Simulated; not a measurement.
# Single-point calculation of MnSb

The run: single-point calculation of MnSb (P6₃/mmc, 4 atoms in the cell). Method and program: DFT PBE, scalar-relativistic, plane waves, PAW; levels and slopes on a dense k mesh at the converged density, spin-polarised.

The structure derives from an entry of the Crystallography Open Database. Figures and captions count atoms from 1; the log counts them from 0 in places.

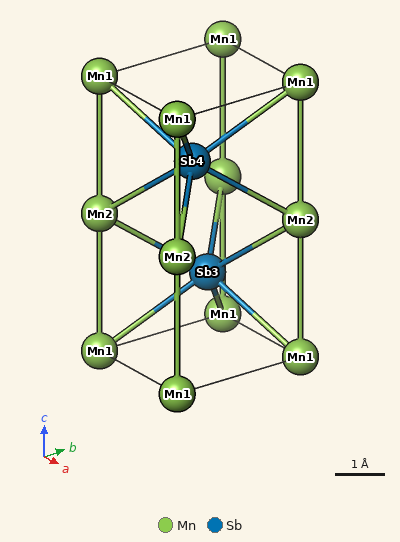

*The input geometry (ball-and-stick view of the cell of the calculation, seen slightly off an axis; atoms are numbered from 1 in the order of the input).*

Near neighbours in the crystal (not all of them lie inside the picture): Mn has 2 Mn at 2.89 Å and 6 Sb at 2.80 Å; Sb has 6 Mn at 2.80 Å.

Input:
```yaml
crystal:
  lattice:
    - [4.15, 0.0, 0.0]
    - [-2.075, 3.59400543, 0.0]
    - [0.0, 0.0, 5.78]
  atoms:
    - { symbol: Mn, position: [0.0, 0.0, 0.0], spin: 4.0 }
    - { symbol: Mn, position: [0.0, 0.0, 0.5], spin: 4.0 }
    - { symbol: Sb, position: [0.33333333, 0.66666667, 0.25] }
    - { symbol: Sb, position: [0.66666667, 0.33333333, 0.75] }
basis:
  ecutwfc: 420
kpoints:
  mp_grid: { grid: [12, 12, 8] }
hamiltonian:
  xc: pbe
scf:
  occupations: { method: gaussian, width: 0.05 }
output:
  forces: true
  eigenvalues: true
  eigenstates:
    nscf_kmesh: { grid: [30, 30, 20] }
    top_band: c6
    de_dk: true
    localisation: true
  stress: true
  populations: true
checkpoint:
  write: ck
  compress: false
  write_wavefunctions: false
  write_every: 100000
magnetization:
  spin_polarized: true
```

Command:
```bash
dft run input.yaml --threads 1 --pin off --max-ram 3072MiB --backend cpu --events-out ev --progress --plain --runs-dir out
```

Log:
```
Engine: dft, aarch64-unknown-linux-gnu
Pseudopotentials: kind: paw
Pseudopotential: Mn, paw, valence charge 15, recommended cutoff 420 eV (normal), Mn.paw
Pseudopotential: Sb, paw, valence charge 15, recommended cutoff 420 eV (normal), Sb.paw
Functional definition: PBE
  parameter kappa = 0.804
  parameter beta = 0.06672455060314922
  exchange = pbe_x(kappa = kappa, mu = beta*pi^2/3)
  correlation = pbe_c(beta = beta)
Crystal: 4 atoms, lattice volume = 86.209 Å³
Basis set: ecut = 420 eV, 1657 PW (Γ), exchange–correlation on 60×60×80 points (8 copies of the dense FFT grid, shifted against one another)
Bands: 41, of which v1, the nominal top of the filled ones, is band 30 counted from 1 (29 counted from 0)
Symmetry: 24 space group operations
Space group: P63/mmc (ITA 194), of the structure as read, at distance tolerance 4.4e-5 Å
Magnetic group: BNS 194.263 (UNI 1493), of the structure as read, at distance tolerance 4.4e-5 Å
k-points: 95 of 1152
Non-local potential: Mn, projectors of the file, l = 0: 3, l = 1: 2, l = 2: 3, l = 3: 1
Non-local potential: Sb, projectors of the file, l = 0: 2, l = 1: 2, l = 2: 2, l = 3: 2
PAW form: soft (Blöchl's): semilocal exchange-correlation on the pseudo side does not see the compensation charge
PAW one-centre angular grid: Mn, 590 points (default); XC on 64 Gauss nodes
PAW one-centre angular grid: Sb, 590 points (default); XC on 64 Gauss nodes
Initial density: superposition of atomic densities (chi_scale 0.1, normalization cell)
Starting moments: Σ|m| = 8 μB on 2 of 4 sites
Initial wavefunctions: pseudopotential atomic-orbital guess
Functional: x = pbe(κ = 0.804, μ = 0.2195149727645171), c = pbe(β = 0.06672455060314922)
iter 1 solved again at ethr=8.15e-4 eV; its pass at ethr=3.10e-3 eV (dr2=4.89e-1 eV) is discarded
SCF iter   1: F=—  HF=-20765.464764 eV  |F-HF|=—  |Δ(HF+E_count)|=         —  Δρ=1.98e-2 (↑1.33e-2 ↓1.98e-2)  dr2=4.98e-1  dr2_m=1.35e-1  M=6.940 μB ∫|m|=7.665 μB  β_m=0.30  ethr=8.15e-4  ⟨swp⟩=1.4  Hψ=40693  notcnv=0
Mixer restart at iter 1: flushing history
preconditioner: auto → Kerker (q_TF=auto, 2.568 Å⁻¹)  [metal: Δε(μ)=0.012 eV  Ē_g=7.308 eV  σ=0.050 eV  W_gap=0.13  n_scr=22 (ndim 8)  ℏωp=19.6 eV  f_vac=0.000  D(μ)=2.87/eV (n_scr^D=22)]
spin=Collinear: Kerker preconditioning applied to the charge; magnetization (m = ρ↑ − ρ↓) channel mixes plain (no charge-response kernel on spin).
SCF iter   2: F=—  HF=-20765.904557 eV  |F-HF|=—  |Δ(HF+E_count)|=   4.40e-1  Δρ=1.77e-2 (↑9.61e-3 ↓1.77e-2)  dr2=4.94e-1  dr2_m=8.27e-2  M=6.858 μB ∫|m|=7.641 μB  β_m=0.65  ethr=8.15e-4  ⟨swp⟩=2.0  Hψ=9870  notcnv=0
SCF iter   3: F=—  HF=-20766.657456 eV  |F-HF|=—  |Δ(HF+E_count)|=   7.53e-1  Δρ=8.73e-3 (↑6.20e-3 ↓8.73e-3)  dr2=1.95e-1  dr2_m=2.58e-2  M=6.707 μB ∫|m|=7.553 μB  β_m=0.82  ethr=8.15e-4  ⟨swp⟩=3.0  Hψ=13762  notcnv=0
SCF iter   4: F=—  HF=-20766.634267 eV  |F-HF|=—  |Δ(HF+E_count)|=         —  Δρ=3.55e-3 (↑3.55e-3 ↓1.45e-3)  dr2=3.46e-2  dr2_m=1.94e-3  M=6.682 μB ∫|m|=7.549 μB  β_m=0.82  ethr=3.25e-4  ⟨swp⟩=2.4  Hψ=12631  notcnv=0  defer=623
Mixer restart at iter 4: flushing history
SCF iter   5: F=—  HF=-20766.635574 eV  |F-HF|=—  |Δ(HF+E_count)|=   1.31e-3  Δρ=5.60e-3 (↑5.60e-3 ↓3.35e-3)  dr2=4.67e-2  dr2_m=1.10e-3  M=6.688 μB ∫|m|=7.543 μB  β_m=0.55  ethr=5.77e-5  ⟨swp⟩=2.3  Hψ=14983  notcnv=0  defer=646
SCF iter   6: F=—  HF=-20766.634669 eV  |F-HF|=—  |Δ(HF+E_count)|=   9.05e-4  Δρ=1.92e-3 (↑1.22e-3 ↓1.92e-3)  dr2=6.69e-3  dr2_m=2.21e-4  M=6.704 μB ∫|m|=7.566 μB  β_m=0.57  ethr=5.77e-5  ⟨swp⟩=2.1  Hψ=11359  notcnv=0  defer=647
SCF iter   7: F=—  HF=-20766.640721 eV  |F-HF|=—  |Δ(HF+E_count)|=   6.05e-3  Δρ=1.01e-3 (↑6.23e-4 ↓1.01e-3)  dr2=9.81e-4  dr2_m=4.04e-4  M=6.732 μB ∫|m|=7.601 μB  β_m=0.91  ethr=1.12e-5  ⟨swp⟩=2.1  Hψ=12348  notcnv=0  defer=652
SCF iter   8: F=—  HF=-20766.641028 eV  |F-HF|=—  |Δ(HF+E_count)|=   3.07e-4  Δρ=4.48e-4 (↑2.70e-4 ↓4.48e-4)  dr2=4.59e-4  dr2_m=8.85e-6  M=6.736 μB ∫|m|=7.610 μB  β_m=0.89  ethr=1.63e-6  ⟨swp⟩=2.0  Hψ=10662  notcnv=0  defer=654
SCF iter   9: F=—  HF=-20766.640993 eV  |F-HF|=—  |Δ(HF+E_count)|=   3.47e-5  Δρ=1.37e-4 (↑6.47e-5 ↓1.37e-4)  dr2=4.79e-5  dr2_m=1.82e-6  M=6.735 μB ∫|m|=7.608 μB  β_m=0.95  ethr=7.64e-7  ⟨swp⟩=1.8  Hψ=8901  notcnv=0  defer=654
SCF iter  10: F=—  HF=-20766.641006 eV  |F-HF|=—  |Δ(HF+E_count)|=   1.25e-5  Δρ=4.32e-5 (↑4.32e-5 ↓1.94e-5)  dr2=3.13e-6  dr2_m=1.87e-7  M=6.734 μB ∫|m|=7.607 μB  β_m=0.85  ethr=7.99e-8  ⟨swp⟩=2.0  Hψ=9905  notcnv=0  defer=654
SCF iter  11: F=—  HF=-20766.641006 eV  |F-HF|=—  |Δ(HF+E_count)|=   3.18e-7  Δρ=2.17e-5 (↑2.17e-5 ↓5.73e-6)  dr2=3.86e-7  dr2_m=1.12e-7  M=6.734 μB ∫|m|=7.607 μB  β_m=0.92  ethr=5.21e-9  ⟨swp⟩=2.4  Hψ=10919  notcnv=0  defer=654
SCF iter  12: F=—  HF=-20766.641006 eV  |F-HF|=—  |Δ(HF+E_count)|=   2.13e-8  Δρ=1.95e-6 (↑1.41e-6 ↓1.95e-6)  dr2=1.09e-8  dr2_m=2.39e-10  M=6.734 μB ∫|m|=7.607 μB  β_m=0.96  ethr=6.43e-10  ⟨swp⟩=2.0  Hψ=9656  notcnv=0  defer=654
SCF iter  13: F=—  HF=-20766.641006 eV  |F-HF|=—  |Δ(HF+E_count)|=   2.29e-9  Δρ=5.57e-7 (↑5.30e-7 ↓5.57e-7)  dr2=1.51e-9  dr2_m=3.46e-12  M=6.734 μB ∫|m|=7.607 μB  β_m=0.98  ethr=1.81e-11  ⟨swp⟩=2.0  Hψ=9798  notcnv=0  defer=654
SCF iter  14: F=—  HF=-20766.641006 eV  |F-HF|=—  |Δ(HF+E_count)|=  2.33e-10  Δρ=2.36e-7 (↑1.39e-7 ↓2.36e-7)  dr2=1.25e-10  dr2_m=2.49e-12  M=6.734 μB ∫|m|=7.607 μB  β_m=0.99  ethr=2.52e-12  ⟨swp⟩=2.0  Hψ=10008  notcnv=0  defer=654
SCF iter  15: F=—  HF=-20766.641006 eV  |F-HF|=—  |Δ(HF+E_count)|=    0.00e0  Δρ=4.04e-8 (↑2.72e-8 ↓4.04e-8)  dr2=3.63e-12  dr2_m=6.20e-14  M=6.734 μB ∫|m|=7.607 μB  β_m=1.00  ethr=1.00e-12  ⟨swp⟩=1.2  Hψ=7840  notcnv=0  defer=654
SCF iter  16: F=-20766.641006 eV  HF=-20766.641006 eV  |F-HF|=7.28e-12  |Δ(HF+E_count)|=    0.00e0  Δρ=2.07e-8 (↑9.25e-9 ↓2.07e-8)  dr2=9.80e-13  dr2_m=3.29e-14  M=6.734 μB ∫|m|=7.607 μB  ethr=1.00e-12  ⟨swp⟩=9.5  Hψ=39571  notcnv=0
SCF 1 converged in 16 iterations: F = -20766.641006 eV  dr2 = 9.80e-13
  greatest PAW one-centre occupation: 1.002 electrons in one spin orbital (limit 2), on the Mn atom at site 1 (counted from 0), in its partial waves of l = 1
```

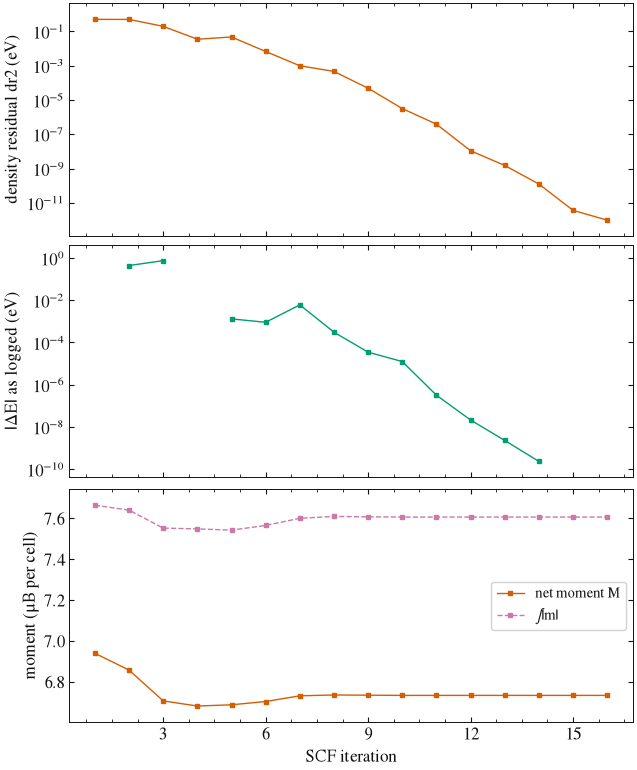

*Convergence of the self-consistent field: density residual dr2, size of the energy change and magnetic moment against the SCF iteration.*

The residual falls almost steadily, with no more than small rises. The net moment goes from 6.9 to 6.7 μB per cell.

```
NSCF: frozen V_eff on 1001 k-points
SCF converged after 16 iterations
Magnetization: 6.7341 μB (33.3671 up, 26.6329 down)
Absolute magnetization: 7.6138 μB (∫|ρ↑−ρ↓|, with the PAW one-centre terms)
Spin contamination: 0.3310 ħ² per cell (⟨S²⟩ above its minimum at these occupations)
Per-site moments (μB) at R_I (Å): [(3.4473230729540085, 1.154179005591638), (3.447323072954007, 1.154179005591638), (-0.1255163120658643, 1.154179005591638), (-0.12551631206586428, 1.154179005591638)]
Free energy (F): -20766.641006 eV
Harris-Foulkes:  -20766.641006 eV  (|F-HF|=7.28e-12)
Internal energy: -20766.638574 eV  (E = F + TS)
E sigma→0 (E₀):  -20766.639790 eV
Entropy (-TS):   -0.002432 eV (-0.608 meV/atom)
Fermi energy:    12.045839 eV
--- Per-component energies (eV) ---
  E_band       = -837.378926
  E_kinetic    = 1019.373360
  E_local      = -7410.779797  (includes V_loc(G=0)·N_el)
  E_nonlocal   = 1222.261502
  E_hartree    = 3208.237748
  E_xc         = -501.079669
  E_vxc        = -479.418038  (∫ρ·V_xc dr)
  E_paw        = -11762.477000  (= ΣΔE_a)
  E_vpaw       = -1605.291364  (= ΣTr[D̂ρ^β])
  E_aug_tail   = -0.000022  (compensation charges beyond the density's cutoff)
  E_ewald      = -6542.174696
  E_smearing   = -0.002432  (= −TS)
  E_closure    = 0.000000  (closes the sum)
  Σ components = -20766.641006   (vs F -20766.641006, Δ=0.00e0)
--- Forces (eV/Å), atoms counted from 1 ---
  atom   1  Mn     0.00000000     0.00000000     0.00000000
  atom   2  Mn     0.00000000    -0.00000000    -0.00000000
  atom   3  Sb     0.00000000    -0.00000000    -0.00000000
  atom   4  Sb    -0.00000000     0.00000000     0.00000000
  max |Σ_I F_I| component: 3.94e-29 eV/Å
--- Stress (GPa, compression-positive) ---
       -2.717783      -0.000000       0.000000
       -0.000000      -2.717783      -0.000000
        0.000000      -0.000000      -3.927510
  P = ⅓ Tr σ = -3.1210 GPa (-31.210 kbar)
--- Band table (eV; the first three rows and the last of 190) ---
  k-point 0 ↑: bands = ["-69.0179", "-69.0110", "-37.8612", "-37.8612", "-37.8537", "-37.8537", "-37.6355", "-37.5553", "-16.7863", "-16.7863", "-16.7654", "-16.7639", "-16.7639", "-16.7636", "-16.7529", "-16.7529", "-16.7517", "-16.7517", "0.5242", "3.5038", "6.4592", "8.1967", "8.1967", "8.8319", "9.1394", "9.1394", "9.4441", "9.4441", "10.1827", "10.1827", "11.5411", "12.5398", "12.5398", "14.3181", "14.3181", "14.6728", "15.0613", "16.3257", "17.7035", "17.7035", "19.2630"]
  k-point 1 ↑: bands = ["-69.0176", "-69.0113", "-37.8609", "-37.8609", "-37.8540", "-37.8540", "-37.6325", "-37.5583", "-16.7856", "-16.7856", "-16.7653", "-16.7652", "-16.7652", "-16.7636", "-16.7524", "-16.7524", "-16.7516", "-16.7516", "0.5901", "3.2425", "6.7956", "8.2368", "8.2368", "8.8711", "9.1650", "9.1650", "9.3952", "9.3952", "10.0961", "10.0961", "11.4652", "12.6732", "12.6732", "14.1747", "14.2953", "14.2953", "15.1873", "16.6128", "17.6274", "17.6274", "18.9209"]
  k-point 2 ↑: bands = ["-69.0169", "-69.0120", "-37.8601", "-37.8601", "-37.8548", "-37.8548", "-37.6238", "-37.5671", "-16.7836", "-16.7836", "-16.7684", "-16.7684", "-16.7650", "-16.7638", "-16.7515", "-16.7515", "-16.7513", "-16.7513", "0.7863", "2.6852", "7.5540", "8.3541", "8.3541", "8.9703", "9.2397", "9.2397", "9.2505", "9.2505", "9.9017", "9.9017", "11.2944", "13.0031", "13.0031", "13.2112", "14.2158", "14.2158", "15.5376", "16.9686", "17.4789", "17.4789", "18.3152"]
  k-point 94 ↓: bands = ["-65.3378", "-65.3378", "-34.1978", "-34.1978", "-34.1975", "-34.1975", "-34.0974", "-34.0974", "-16.8072", "-16.8072", "-16.8025", "-16.8025", "-16.7856", "-16.7856", "-16.7771", "-16.7771", "-16.7771", "-16.7771", "2.9005", "2.9005", "7.6588", "7.6588", "8.0199", "8.0199", "10.8166", "10.8166", "12.5353", "12.5353", "12.7908", "12.7908", "13.1619", "13.1619", "13.4767", "13.4767", "16.1058", "16.1058", "18.0940", "18.0940", "19.0150", "19.0150", "20.3494"]
--- Löwdin populations: 4 sites ---
  site symbol       q [e]    m [muB]
     0     Mn     14.3748     3.6134
     1     Mn     14.3748     3.6134
     2     Sb     15.4535    -0.2590
     3     Sb     15.4535    -0.2590
  spilling = 0.005722 (of n_electrons = 60.000000)
--- Fermi surface from the table of eigenstates, both spin states counted (twice the sheets' area in a run without spin) ---
  How far the three rows differ hints at the mesh's error and does not bound it.
  reading                E - E_F (eV)   area (Å⁻²)  resistivity times mean free path along x, y, z (Ω·m²), under one mean free path over the surface
  by tetrahedra                0.0222       21.959  1.6356e-15  1.6356e-15  1.0729e-15
  by the states' slopes        0.0241       21.808  1.6582e-15  1.6582e-15  1.0708e-15
  on every second point        0.0161       21.639  1.6366e-15  1.6366e-15  1.1093e-15
```

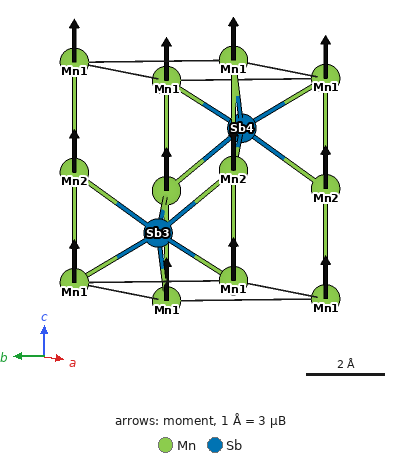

*Magnetic moments of the sites as black arrows (ball-and-stick view of the cell of the calculation, seen at an oblique angle; atoms are numbered from 1 in the order of the input); small moments hardly show. The run is collinear, so the axis drawn is arbitrary.*

Site moments: Mn1, Mn2 (3.45 μB); Sb3, Sb4 (−0.13 μB). They are counted near the atoms and needn't add up to the moment of the cell.

Key numbers:

| quantity | value |
| --- | --- |
| outcome | converged |
| space group (tolerance 0.01 Å) | P6₃/mmc (194) |
| electrons treated | 60 |
| free energy | −20766.6410 eV |
| Fermi energy | 12.046 eV |
| net moment of the cell | 6.73 μB |
| integrated absolute moment | 7.61 μB |
| pressure | −3.12 GPa |
| largest force (length of the vector) | under 0.001 eV/Å |
| hardware | 1 thread of Arm Neoverse V2, 24 GiB of memory available, shared host |
| wall time | 4.8 min |
| peak memory | 2.5 GiB |
